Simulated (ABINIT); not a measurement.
# Ca: phonon dispersion

Ca, cubic, space group Im3̄m (No. 229), a = 4.244 Å. The plot shows phonons computed with LDA in ABINIT from force constants that density-functional perturbation theory gave on 4 × 4 × 4 wavevectors (a plane-wave cutoff of 490 eV and 12 × 12 × 12 k-points), at the computed lattice constants. The density of states is smoothed a little.

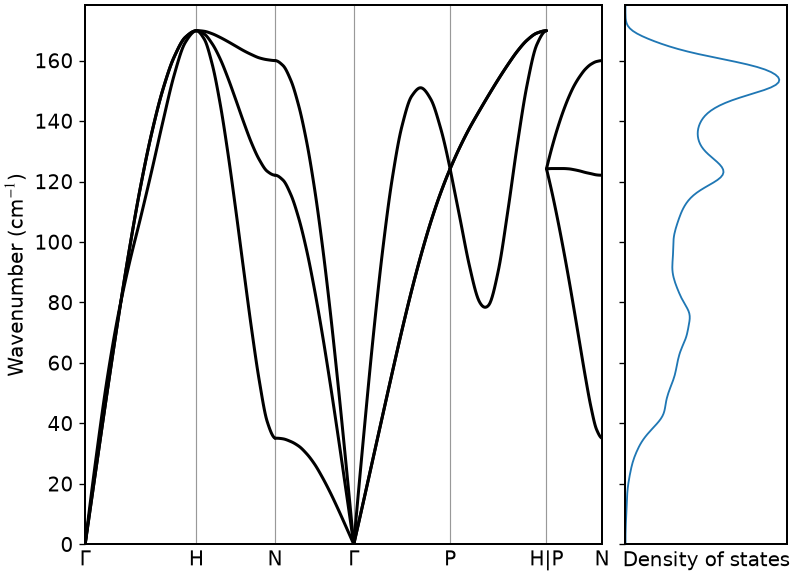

One atom in the primitive cell leaves just the three acoustic branches. The highest frequency on these lines is 170 cm⁻¹, at H. The density of states peaks near 154 cm⁻¹; half of all modes lie below 120 cm⁻¹. The slopes of the acoustic branches next to Γ give speeds of sound towards H of 3.3 km/s for the two transverse waves and 3.7 km/s for the longitudinal one.

This is not the usual form of Ca, which has the space group Fm3̄m.

Wall times in the study that this comes from, which may hold more runs than are used here (ABINIT, LDA, Ca, 1 atom, k-mesh 12×12×12, cutoff 18 Ha), on shared hosts:

| run | q-mesh | hardware | wall time |
| --- | --- | --- | --- |
| single point | – | 4 MPI ranks of Arm Neoverse V2 | 9.1 s |
| phonons by linear response | 4×4×4 | 4 MPI ranks of Arm Neoverse V2 | 36 min |
| phonon dispersion | 4×4×4 | 1 thread of Arm Neoverse V2 | 0.52 s |

Each time is that of one step. Some steps read the files of earlier runs, which need not all be listed here.
